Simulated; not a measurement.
## Single-point calculation of C2H2Cl

System: C2H2Cl, multiplicity 2, SMILES [CH]=CCl.
Method: UKS wB97M-V/def2-TZVPP.

The geometry is a minimum found at another level. The geometry comes from this level: PBE0-D4/def2-TZVP.

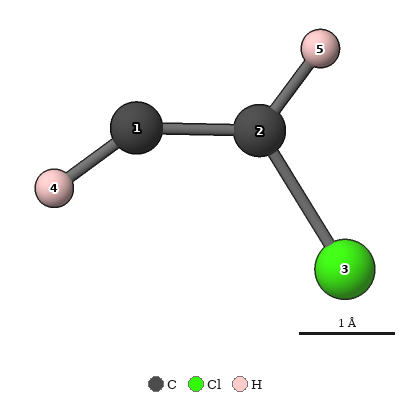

Fig. 1: The input geometry (ball-and-stick view, seen at a tilt; atoms are numbered from 1 in the order of the input).

Input
```yaml
crystal:
  periodic: [false, false, false]
  atoms:
    - {symbol: C, position_ang: [-0.943683, 0.011189, -0.137997]}
    - {symbol: C, position_ang: [0.296938, 0.333683, 0.057392]}
    - {symbol: Cl, position_ang: [1.572623, -0.851770, 0.195972]}
    - {symbol: H, position_ang: [-1.585611, -0.843138, -0.267978]}
    - {symbol: H, position_ang: [0.659743, 1.350036, 0.152611]}
basis:
  gaussian: {orbitals: def2-TZVPP}
magnetization: {spin_polarized: true, initial_magnetization: 1}
hamiltonian: {xc: {name: wB97M-V}}
```

Command:
```bash
dft run in.yaml --threads 2 --pin off --events-out ev --progress --plain --max-ram 4352MiB
```

Output
```
Functional definition: wB97M-V
  name "wB97M-V"
  cite "Mardirossian & Head-Gordon, J. Chem. Phys. 144, 214110 (2016) doi:10.1063/1.4952647"
  cite "Becke, J. Chem. Phys. 107, 8554 (1997) doi:10.1063/1.475007"
  cite "Vydrov & Van Voorhis, J. Chem. Phys. 133, 244103 (2010) doi:10.1063/1.3521275"
  # Of w^i u^j: cxij and so on, Table III.
  parameter omega = 0.3/bohr
  parameter cx = 0.15
  parameter cx01 = 1.007
  parameter cx10 = 0.259
  parameter css00 = 0.443
  parameter css04 = -1.437
  parameter css10 = -4.535
  parameter css20 = -3.390
  parameter css43 = 4.278
  parameter cos00 = 1.000
  parameter cos10 = 1.358
  parameter cos20 = 2.924
  parameter cos21 = -8.812
  parameter cos60 = -1.390
  parameter cos61 = 9.142
  parameter b = 6.0
  parameter c = 0.01
  gx(w, u) = 1 - cx + cx01*u + cx10*w
  gss(w, u) = css00 + css04*u^4 + css10*w + css20*w^2 + css43*w^4*u^3
  gos(w, u) = cos00 + cos10*w + (cos20 + cos21*u)*w^2 + (cos60 + cos61*u)*w^6
  exchange = spin_sum(e_x_unif_sr(omega)*gx(b97_w, b97_u_x)) + cx*exact_x_sr(omega) + exact_x_lr(omega)
  correlation = spin_sum(e_c_pw_mod_same_spin*gss(b97_w, b97_u_same))
      + integral(e_c_pw_mod_opposite_spin*gos(b97_w_opposite, b97_u_opposite)) + vv10(b, c)
788 factors; their error is unknown
159 factors; integrals over basis functions are off by at most 3.6e-5 eV
mean field evaluation 1: about -14623.8987 eV, gradient 1.9e1 eV
mean field evaluation 2: about -14624.8627 eV, gradient 1.3e1 eV
mean field evaluation 4: about -14625.6579 eV, gradient 8.9e-1 eV
mean field evaluation 8: about -14625.6797 eV, gradient 1.2e-1 eV
mean field evaluation 16: about -14625.6941 eV, gradient 4.4e-3 eV
mean field -14625.69412272 eV, -537.4843453584 hartree, gradient 4.6e-5 eV, S^2 0.763734; 0 other end points of the search recorded, 0 dependent functions left out
reference -14625.69415751 eV, -537.4843466369 hartree; 16, 15 occupied and 116, 117 virtual orbitals, 788 factors
Total energy: -14625.69415751 eV, -537.4843466369 hartree
```

Summary

- outcome: converged
- total energy: −14625.6942 eV
- ⟨S²⟩: 0.764
- SCF solution under orbital rotations: stable
- hardware: 2 threads of Arm Neoverse V1, 95 GiB of memory available, shared host
- wall time: 7.5 s (CPU time 14 s)
- peak memory: 0.35 GiB
